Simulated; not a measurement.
# PbO (Litharge): what the settings do to the optical spectrum, part 2 of 2

How far do the settings move the optical read-outs of PbO (Litharge)? The cell comes from an older database entry, whose edges can differ from later determinations, mostly by under a per cent.

DFT, PBE, plane-wave PAW, default files, scalar-relativistic, independent-particle optical response without local fields.

So far. Step 6 (Scissors of 1.6 eV): ε∞ goes from 7.17 to 5.73, the least direct gap goes from 2.11 to 3.71 eV, the onset goes from 2.14 to 3.71 eV and the main peak goes from 3.76 to 5.36 eV, at about the same cost.

The database entry behind the starting cell differs from later determinations by our own check (an axis about 0.4 % long against later determinations), so it need not match the best structure at ambient conditions.

### 7. Scissors of 2 eV

File input.yaml:

```yaml
crystal:
  lattice:
    - [3.99, 0.0, 0.0]
    - [0.0, 3.99, 0.0]
    - [0.0, 0.0, 5.01]
  atoms:
    - { symbol: Pb, position: [0.5, 0.0, 0.76] }
    - { symbol: Pb, position: [0.0, 0.5, 0.24] }
    - { symbol: O, position: [0.5, 0.5, 0.0] }
    - { symbol: O, position: [0.0, 0.0, 0.0] }
kpoints:
  mp_grid: { grid: [6, 6, 5] }
scf:
  occupations: { method: fixed }
hamiltonian:
  xc: pbe
  pseudopotentials: { kind: paw }
output:
  optics:
    e_range: [0, 14]
    de: 0.05
    sigma: 0.1
    scissors: 2.0
    nscf_kmesh: { grid: [6, 6, 6] }
    bands: { spectra_wanted_up_to: 14 }
```

The run is started by

```sh
$ dft run input.yaml --threads 4 --pin off --max-ram 8192MiB --backend cpu --events-out ev --progress --plain --runs-dir out
```

Numbers of over 12 decimals in the logs are rounded to 6 here.

What it wrote:

```text
[...]
Crystal: 4 atoms, lattice volume = 79.760 Å³
Basis set: ecut = 420 eV, 1569 PW (Γ)
Bands: 24, of which v1, the nominal top of the filled ones, is band 20 counted from 1 (19 counted from 0)
[...]
k-points: 30 of 180
[...]
SCF 1 converged in 9 iterations: F = -24947.070484 eV  dr2 = 7.83e-12
[...]
SCF converged after 9 iterations
Free energy (F): -24947.070484 eV
[...]
Fermi energy:    8.472503 eV
[...]
(head of the table of spectra)
# eps_inf(xx yy zz) = 5.625005 5.625005 5.202678
# eps_inf_bands = all
# eps_inf_summed_bands(xx yy zz) = 5.424919 5.424919 4.992332
# eps_inf_completed(xx yy zz) = 5.625005 5.625005 5.202678
# k_sum = mesh_cells
# eps2_relative_error = 0.0007
# eps_inf_relative_error = 0.0038
# f_sum_n_eff(xx yy zz) = 21.843433 21.843433 21.434457 of n_electrons = 40.000000
# f_sum_n_eff_momentum_only(xx yy zz) = 15.714975 15.714975 15.580897
# n_bands = 43
# n_bands_set_by = photon_energy
# valid_up_to_ev = 22.903114
# evaluated_top_ev = 43.800000
# all_electron_strengths = true
# band_completion = completed
# lanczos_steps = 9
# wanted_up_to_ev = 14.000000
# change_inside_cells = 0.0011 (estimated)
```

Wall time 31 s (4 threads of Intel Xeon at 2.50GHz (Skylake/Cascade Lake), shared host); peak memory 0.88 GiB; 2 min of CPU time.

This step gave:

```
electronic dielectric constant ε∞, mean over x, y and z (by symmetry where fewer were run) : 5.484
absorption onset, first axis (α over 10⁴ cm⁻¹, or the direct gap if that lies higher)      : 4.110 eV
main peak of Im epsilon, first axis                                                        : 5.761 eV
least direct gap on the mesh                                                               : 4.110 eV
bands summed                                                                               : 43
spectra valid up to                                                                        : 22.90 eV
electrons in the f-sum                                                                     : 21.84
```

The runs together, line E ∥ x or y. Table of Im ε, E ∥ x or y by photon energy; read off at these points:

```
photon energy (eV)  base run  scissors of 2 eV
               1.0         0                 0
               2.0    0.0166                 0
               3.0      2.93                 0
               3.8      15.6                 0
               4.0      14.0            0.0166
               5.0      6.48              2.93
               5.8      5.06              15.6
               6.0      5.66              14.0
               6.6      6.72              10.0
               7.0      4.64              6.48
               8.0      2.35              5.66
               9.0      2.47              4.64
              10.0      2.98              2.35
              10.2      3.33              2.28
              11.0      1.51              2.47
              12.0     0.882              2.98
              13.0     0.841              1.51
              14.0      1.01             0.882
```

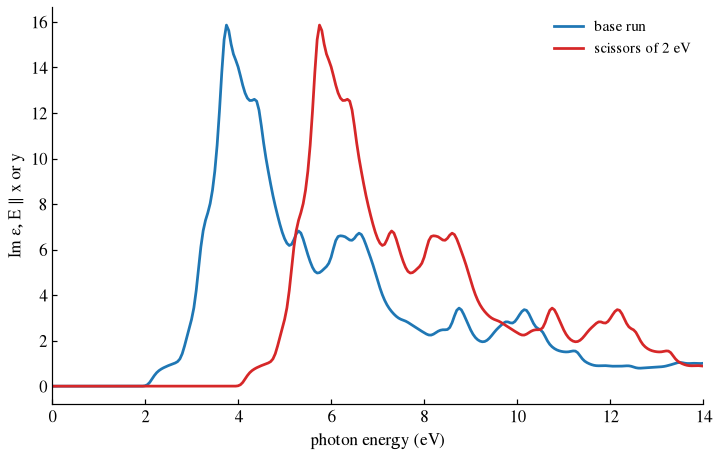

Im ε, E ∥ x or y against photon energy.

ε∞ goes from 7.17 to 5.48, the least direct gap goes from 2.11 to 4.11 eV, the onset goes from 2.14 to 4.11 eV and the main peak goes from 3.76 to 5.76 eV, at about the same cost.

### 8. Runs side by side

Times are for 4 threads of Intel Xeon at 2.50GHz (Skylake/Cascade Lake), shared host. The runs compared:

```
no.                 run  least direct gap on the mesh (eV)  absorption onset, first axis (α over 10⁴ cm⁻¹, or the direct gap if that lies higher) (eV)  electronic dielectric constant ε∞, mean over x, y and z (by symmetry where fewer were run)  main peak of Im epsilon, first axis (eV)  time  memory (GiB)
  1            spectrum                              2.110                                                                                       2.142                                                                                       7.173                                     3.761  35 s          0.92
  2  scissors of 0.4 eV                              2.510                                                                                       2.526                                                                                       6.723                                     4.161  35 s          0.91
  3  scissors of 0.8 eV                              2.910                                                                                       2.915                                                                                       6.343                                     4.561  33 s          0.89
  4  scissors of 1.2 eV                              3.310                                                                                       3.310                                                                                       6.017                                     4.961  34 s          0.88
  5  scissors of 1.6 eV                              3.710                                                                                       3.710                                                                                       5.734                                     5.361  34 s          0.90
  6    scissors of 2 eV                              4.110                                                                                       4.110                                                                                       5.484                                     5.761  31 s          0.88
```

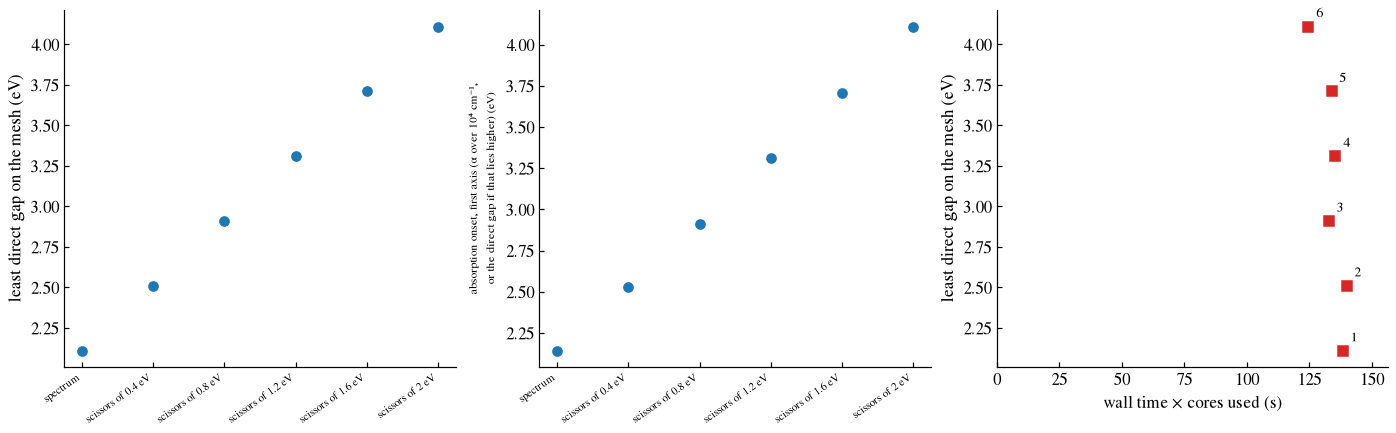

The series as plots; the last panel sets the first result against cost, with the runs numbered as in the table.

### 9. Outcome

* electronic dielectric constant ε∞, mean over x, y and z (by symmetry where fewer were run) (independent particles): 7.17
* absorption onset, first axis (α over 10⁴ cm⁻¹, or the direct gap if that lies higher): 2.14 eV
* main peak of Im epsilon, first axis: 3.76 eV
* photocurrent from vertical transitions in a film 500 nm thick on a perfect mirror (two passes), AM1.5G, no front reflection, all carriers collected: 11.3 mA/cm²

What this shows: ε∞ moves most in “scissors of 2 eV” (-24 %), “scissors of 1.6 eV” (-20 %) and “scissors of 1.2 eV” (-16 %). The absorption coefficient passes 10⁴ cm⁻¹ at 2.14 eV, inside the visible range. Across the runs of step 8 the least direct gap on the mesh runs from 2.11 eV (spectrum) to 4.11 eV (scissors of 2 eV). Excitons and phonon-assisted transitions are missing, and so are local fields; PBE gaps are as a rule too small, which pulls the onset down and ε∞ up, while the missing spin-orbit coupling works the other way with such heavy atoms. In the base run ε includes the program's bounded estimate of what the bands above those summed add. Spin-orbit coupling is left out although heavy atoms are present.

[Logs are printed without paths, hosts, clocks, repeated set-up lines and the standing remarks that a program may print on its own settings, such as how far it seeks lower states.]

[Hosts, paths, dates, database ids (printed as entryN), source tags and the programs' standing remarks are cut or masked in the printed files.]
